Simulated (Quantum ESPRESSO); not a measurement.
# Neighbours in Ag₂HgI₄, shell by shell

Ag₂HgI₄, tetragonal, space group I4̄2m (No. 121), a = 6.332 Å and c = 12.516 Å. Cell and atoms were relaxed with PBEsol in Quantum ESPRESSO.

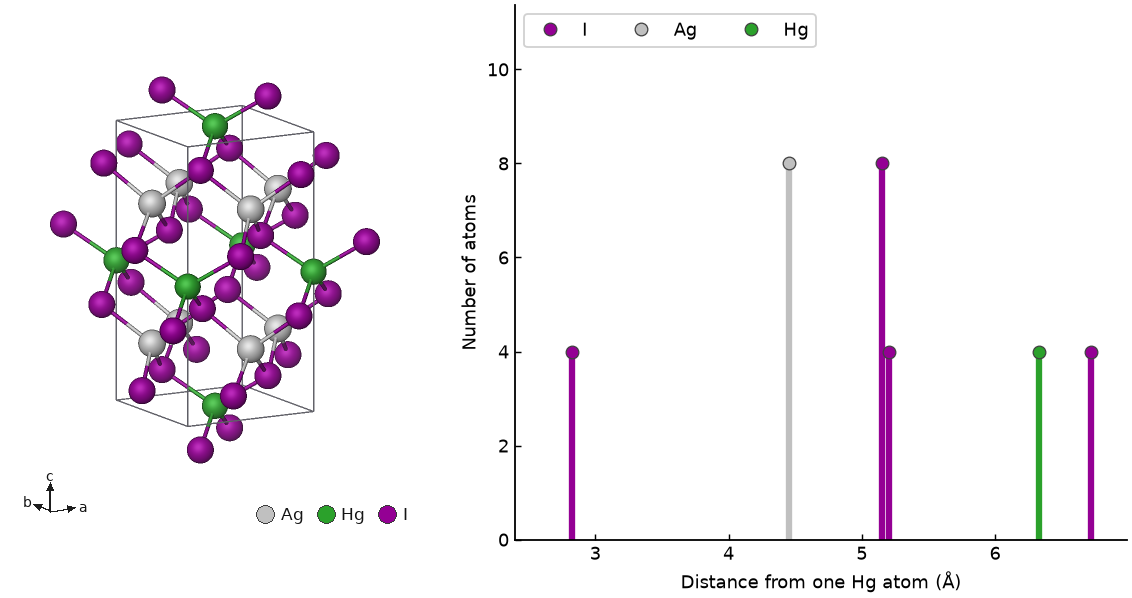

Counting outward from one Hg, the atoms come in shells: 4 I at 2.82 Å, 8 Ag at 4.45 Å, 8 I at 5.15 Å and 4 I at 5.21 Å. These are the distances at which a pair distribution function of the crystal peaks. The nearest other Hg atoms lie 6.33 Å away, 2.24 times as far as the first shell.

| distance (Å) | element | atoms |
| --- | --- | --- |
| 2.824 | I | 4 |
| 4.451 | Ag | 8 |
| 5.153 | I | 8 |
| 5.207 | I | 4 |
| 6.332 | Hg | 4 |
| 6.718 | I | 4 |

The structure is taken as given: this run doesn't tell whether it is the form that the compound takes at room conditions.

The run (Quantum ESPRESSO's pw.x, cell relaxation, PBEsol, Ag2HgI4, 7 atoms, k-mesh 4×4×4, cutoff 612.3 eV) took 5.8 min on 8 MPI ranks of Arm Neoverse V2, shared host.

[This study's Quantum ESPRESSO runs used version 7.5.]
